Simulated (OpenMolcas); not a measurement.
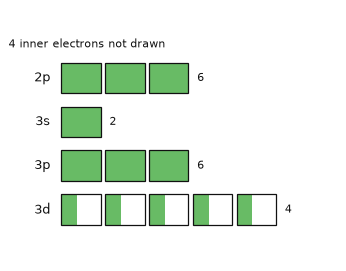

The outer shells of the leading configuration of the lowest level: a box for each of the 2l + 1 orbitals, shaded by the share of the shell that is filled, with the electron count at the right.

## Mn³⁺: multiconfigurational calculation

Mn³⁺, among 8 point charges of −1.04 e at 1.83 Å, cube (Oh), whose field is part of the energies. Computed at this level: state-averaged SS-CASPT2, IPEA shift 0.25, imaginary shift 0.1 hartree, closed shells 3s 3p correlated, active space 4 electrons in the shell 3d, basis ANO-RCC-VDZP, DKH2 scalar Hamiltonian, spin-orbit coupling by RASSI with atomic mean-field integrals (OpenMolcas).

## Input
```
&GATEWAY
Coord
1

Mn 0.0 0.0 0.0
Basis=ANO-RCC-VDZP
Group=XYZ
NoMove
AngMom=0.0 0.0 0.0
AMFI
XField
4 Angstrom 0
1.056551 1.056551 1.056551 -1.040000
1.056551 1.056551 -1.056551 -1.040000
1.056551 -1.056551 1.056551 -1.040000
1.056551 -1.056551 -1.056551 -1.040000
&SEWARD
&RASSCF
FileOrb=start.orb
Symmetry=1
Spin=5
nActEl=4 0 0
Inactive=3 6
Ras2=5 0
CIRoot=5 5 1
SDav=5
CIMx=300
Iter=120 100
PrWF=0.3
OrbListing=Nothing
MaxOrb=0
>>> COPY $Project.JobIph JOB001
&RASSCF
FileOrb=start.orb
Symmetry=1
Spin=3
nActEl=4 0 0
Inactive=3 6
Ras2=5 0
CIRoot=45 45 1
SDav=45
CIMx=300
Iter=120 100
PrWF=0.3
OrbListing=Nothing
MaxOrb=0
>>> COPY $Project.JobIph JOB002
&RASSCF
FileOrb=start.orb
Symmetry=1
Spin=1
nActEl=4 0 0
Inactive=3 6
Ras2=5 0
CIRoot=50 50 1
SDav=50
CIMx=300
Iter=120 100
PrWF=0.3
OrbListing=Nothing
MaxOrb=0
>>> COPY $Project.JobIph JOB003
&RASSI
NrOfJobIphs=3 5 45 50
1 2 3 4 5
1 2 3 4 5 6 7 8 9 10 11 12 13 14 15 16 17 18 19 20 21 22 23 24 25 26 27
28 29 30 31 32 33 34 35 36 37 38 39 40 41 42 43 44 45
1 2 3 4 5 6 7 8 9 10 11 12 13 14 15 16 17 18 19 20 21 22 23 24 25 26 27
28 29 30 31 32 33 34 35 36 37 38 39 40 41 42 43 44 45 46 47 48 49 50
IphNames
JOB001
JOB002
JOB003
EJob
SpinOrbit
DIPRint=1.0
SOCoupling=1000.0
Subsets=2
Property=9
'ANGMOM' 1 'ANGMOM' 2 'ANGMOM' 3 'MLTPL  1' 1 'MLTPL  1' 2 'MLTPL  1' 3
'AMFI' 1 'AMFI' 2 'AMFI' 3
SOProperty=3
'ANGMOM' 1 'ANGMOM' 2 'ANGMOM' 3
>>> COPY JOB001 $Project.JobIph
&CASPT2
Multistate=5 1 2 3 4 5
NoMult
Frozen=2 3
IPEA=0.25
Imaginary=0.1
MaxIter=60
WThr=0.0 0.3 0.05
PrWF=0.5
NoMix
>>> COPY JOB002 $Project.JobIph
&CASPT2
Multistate=45 1 2 3 4 5 6 7 8 9 10 11 12 13 14 15 16 17 18 19 20 21 22
23 24 25 26 27 28 29 30 31 32 33 34 35 36 37 38 39 40 41 42 43 44 45
NoMult
Frozen=2 3
IPEA=0.25
Imaginary=0.1
MaxIter=60
WThr=0.0 0.3 0.05
PrWF=0.5
NoMix
>>> COPY JOB003 $Project.JobIph
&CASPT2
Multistate=50 1 2 3 4 5 6 7 8 9 10 11 12 13 14 15 16 17 18 19 20 21 22
23 24 25 26 27 28 29 30 31 32 33 34 35 36 37 38 39 40 41 42 43 44 45 46
47 48 49 50
NoMult
Frozen=2 3
IPEA=0.25
Imaginary=0.1
MaxIter=60
WThr=0.0 0.3 0.05
PrWF=0.5
NoMix
```

The file start.orb holds starting orbitals from an earlier step. A driver script formed the levels outside the program, from RASSI's spin-orbit matrix and the CASPT2 energies (for multi-state variants, the effective Hamiltonian), averaged over the components of each term or state. The log and the time are those of the CASPT2 step.

Command:
```bash
OMP_NUM_THREADS=1 MOLCAS_MEM=1689 MOLCAS_PROJECT=a pymolcas a.inp > a.log  # once for each step of the input, in one work folder
```

## Log (extracts)
```
--- CASPT2 ---
Orbital specifications:
      -----------------------

      Symmetry species                           1   2
                                                ag  au
      Frozen orbitals                            2   3
      Inactive orbitals                          1   3
      Active orbitals                            5   0
      Secondary orbitals                         7  13
      Deleted orbitals                           0   0
      Number of basis functions                 15  19
Type of calculation                        SS-CASPT2
      Fock operator                              state-specific
      IPEA shift                                 0.25
      Real shift                                 0.00
      Imaginary shift                            0.10
      The input orbitals will be transformed to quasi-canonical
Reference energy:       -1162.6274049870
      E2 (Non-variational):      -0.2609632172
      Shift correction:          -0.0000750904
      E2 (Variational):          -0.2610383076
      Total energy:           -1162.8884432946
      Residual norm:              0.0000009353
      Reference weight:           0.96068
      Contributions to the CASPT2 correlation energy
      Active & Virtual Only:         -0.0324632040
      One Inactive Excited:          -0.1272377188
      Two Inactive Excited:          -0.1012622943
Reference energy:       -1162.6274049870
      E2 (Non-variational):      -0.2609477762
      Shift correction:          -0.0000750523
      E2 (Variational):          -0.2610228286
      Total energy:           -1162.8884278156
      Residual norm:              0.0000009473
      Reference weight:           0.96069
      Contributions to the CASPT2 correlation energy
      Active & Virtual Only:         -0.0324620566
      One Inactive Excited:          -0.1272232948
      Two Inactive Excited:          -0.1012624247
::    CASPT2 Root  1     Total energy:  -1162.88844329
::    CASPT2 Root  2     Total energy:  -1162.88842782
::    CASPT2 Root  3     Total energy:  -1162.88845119
::    CASPT2 Root  4     Total energy:  -1162.87513350
::    CASPT2 Root  5     Total energy:  -1162.87506983
--- CASPT2 ---
Orbital specifications:
      -----------------------

      Symmetry species                           1   2
                                                ag  au
      Frozen orbitals                            2   3
      Inactive orbitals                          1   3
      Active orbitals                            5   0
      Secondary orbitals                         7  13
      Deleted orbitals                           0   0
      Number of basis functions                 15  19
Type of calculation                        SS-CASPT2
      Fock operator                              state-specific
      IPEA shift                                 0.25
      Real shift                                 0.00
      Imaginary shift                            0.10
      The input orbitals will be transformed to quasi-canonical
Reference energy:       -1162.5276244044
      E2 (Non-variational):      -0.2649629782
      Shift correction:          -0.0000837728
      E2 (Variational):          -0.2650467511
      Total energy:           -1162.7926711554
      Residual norm:              0.0000003609
      Reference weight:           0.95947
      Contributions to the CASPT2 correlation energy
      Active & Virtual Only:         -0.0340722168
      One Inactive Excited:          -0.1310233625
      Two Inactive Excited:          -0.0998673989
Reference energy:       -1162.5276244044
      E2 (Non-variational):      -0.2661163278
      Shift correction:          -0.0000855882
      E2 (Variational):          -0.2662019159
      Total energy:           -1162.7938263203
      Residual norm:              0.0000003732
      Reference weight:           0.95900
      Contributions to the CASPT2 correlation energy
      Active & Virtual Only:         -0.0345334242
      One Inactive Excited:          -0.1315150039
      Two Inactive Excited:          -0.1000678997
::    CASPT2 Root  1     Total energy:  -1162.79267116
::    CASPT2 Root  2     Total energy:  -1162.79382632
::    CASPT2 Root  3     Total energy:  -1162.79388889
::    CASPT2 Root  4     Total energy:  -1162.78745113
::    CASPT2 Root  5     Total energy:  -1162.78885420
::    CASPT2 Root  6     Total energy:  -1162.78755881
::    CASPT2 Root  7     Total energy:  -1162.78462597
::    CASPT2 Root  8     Total energy:  -1162.78564427
::    CASPT2 Root  9     Total energy:  -1162.78531638
::    CASPT2 Root 10     Total energy:  -1162.77736846
::    CASPT2 Root 11     Total energy:  -1162.77750825
::    CASPT2 Root 12     Total energy:  -1162.78018392
::    CASPT2 Root 13     Total energy:  -1162.78008487
::    CASPT2 Root 14     Total energy:  -1162.78019574
::    CASPT2 Root 15     Total energy:  -1162.77698118
::    CASPT2 Root 16     Total energy:  -1162.77699170
::    CASPT2 Root 17     Total energy:  -1162.77688030
::    CASPT2 Root 18     Total energy:  -1162.76638565
::    CASPT2 Root 19     Total energy:  -1162.76641099
::    CASPT2 Root 20     Total energy:  -1162.76667017
::    CASPT2 Root 21     Total energy:  -1162.76989054
::    CASPT2 Root 22     Total energy:  -1162.76724969
::    CASPT2 Root 23     Total energy:  -1162.76719624
::    CASPT2 Root 24     Total energy:  -1162.76723266
::    CASPT2 Root 25     Total energy:  -1162.76040144
::    CASPT2 Root 26     Total energy:  -1162.76065746
::    CASPT2 Root 27     Total energy:  -1162.75311720
::    CASPT2 Root 28     Total energy:  -1162.74962393
::    CASPT2 Root 29     Total energy:  -1162.74960698
::    CASPT2 Root 30     Total energy:  -1162.74960660
--- CASPT2 ---
Orbital specifications:
      -----------------------

      Symmetry species                           1   2
                                                ag  au
      Frozen orbitals                            2   3
      Inactive orbitals                          1   3
      Active orbitals                            5   0
      Secondary orbitals                         7  13
      Deleted orbitals                           0   0
      Number of basis functions                 15  19
Type of calculation                        SS-CASPT2
      Fock operator                              state-specific
      IPEA shift                                 0.25
      Real shift                                 0.00
      Imaginary shift                            0.10
      The input orbitals will be transformed to quasi-canonical
Reference energy:       -1162.4856719652
      E2 (Non-variational):      -0.2650440691
      Shift correction:          -0.0000744059
      E2 (Variational):          -0.2651184750
      Total energy:           -1162.7507904402
      Residual norm:              0.0000000540
      Reference weight:           0.96084
      Contributions to the CASPT2 correlation energy
      Active & Virtual Only:         -0.0337437001
      One Inactive Excited:          -0.1319626012
      Two Inactive Excited:          -0.0993377679
Reference energy:       -1162.4774320200
      E2 (Non-variational):      -0.2682143154
      Shift correction:          -0.0000829349
      E2 (Variational):          -0.2682972504
      Total energy:           -1162.7457292704
      Residual norm:              0.0000002096
      Reference weight:           0.95901
      Contributions to the CASPT2 correlation energy
      Active & Virtual Only:         -0.0335272088
      One Inactive Excited:          -0.1371864957
      Two Inactive Excited:          -0.0975006110
::    CASPT2 Root  1     Total energy:  -1162.75079044
::    CASPT2 Root  2     Total energy:  -1162.74572927
::    CASPT2 Root  3     Total energy:  -1162.74351810
::    CASPT2 Root  4     Total energy:  -1162.74570273
::    CASPT2 Root  5     Total energy:  -1162.73684159
::    CASPT2 Root  6     Total energy:  -1162.73701887
::    CASPT2 Root  7     Total energy:  -1162.73691055
::    CASPT2 Root  8     Total energy:  -1162.73572774
::    CASPT2 Root  9     Total energy:  -1162.73573421
::    CASPT2 Root 10     Total energy:  -1162.72671309
::    CASPT2 Root 11     Total energy:  -1162.73680219
::    CASPT2 Root 12     Total energy:  -1162.72686947
::    CASPT2 Root 13     Total energy:  -1162.72719312
::    CASPT2 Root 14     Total energy:  -1162.72650424
::    CASPT2 Root 15     Total energy:  -1162.73428631
::    CASPT2 Root 16     Total energy:  -1162.73426971
::    CASPT2 Root 17     Total energy:  -1162.73424818
::    CASPT2 Root 18     Total energy:  -1162.72201095
::    CASPT2 Root 19     Total energy:  -1162.72232216
::    CASPT2 Root 20     Total energy:  -1162.71994316
::    CASPT2 Root 21     Total energy:  -1162.72006020
::    CASPT2 Root 22     Total energy:  -1162.71991876
::    CASPT2 Root 23     Total energy:  -1162.71957825
::    CASPT2 Root 24     Total energy:  -1162.70111611
::    CASPT2 Root 25     Total energy:  -1162.70120261
::    CASPT2 Root 26     Total energy:  -1162.70093628
::    CASPT2 Root 27     Total energy:  -1162.68289615
::    CASPT2 Root 28     Total energy:  -1162.68316302
::    CASPT2 Root 29     Total energy:  -1162.67123460
::    CASPT2 Root 30     Total energy:  -1162.66632601
```

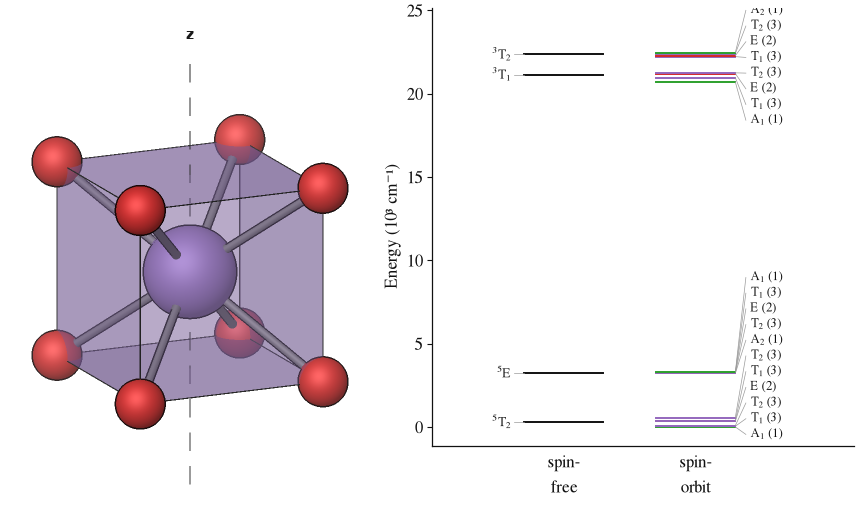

Mn³⁺ (3d⁴) among 8 point charges of −1.04 e at 1.83 Å, arranged as: cube (Oh), with its levels. Labels give the representation in O, Td, D4 or D3 as the site allows (double group for half-integer spin) where it could be assigned and, in brackets, the degeneracy; spin-free states, where drawn, share the zero of the spin-orbit levels. The ground level is A₁, non-degenerate, 100 % from states of spin multiplicity 5. The next level lies at 41 cm⁻¹ (T₁). The lowest spin-free state is ⁵T₂, from the free-ion D term; of the same spin there follows at 2,930 cm⁻¹ (⁵E) above it.

## Key numbers

| quantity | value |
| --- | --- |
| outcome | converged; degenerate states are split by up to 485 cm⁻¹ |
| energy of the lowest spin-free term | −1162.88844 hartree |
| energy of the lowest spin-orbit level | −1162.88980 hartree |
| CASPT2 correlation energy | −0.2610 hartree |
| largest spread among components of a term | 485.3 cm⁻¹ |
| lowest reference weight | 0.945 |
| hardware | 1 thread of Arm Neoverse V1, 24 GiB of memory available, shared host |
| wall time | 6.3 s |
| peak memory | 0.35 GiB |

## Notes

The components of ¹T1, which symmetry makes degenerate, are split by 485 cm⁻¹ in CASPT2, and those of 18 more by over 50 cm⁻¹. This is an artefact; the levels of such states rest on averages and are uncertain by about as much. Caveats: point charges lack covalency, field too small at true ligand charges; small active space favours high spin, ground spin may be wrong.
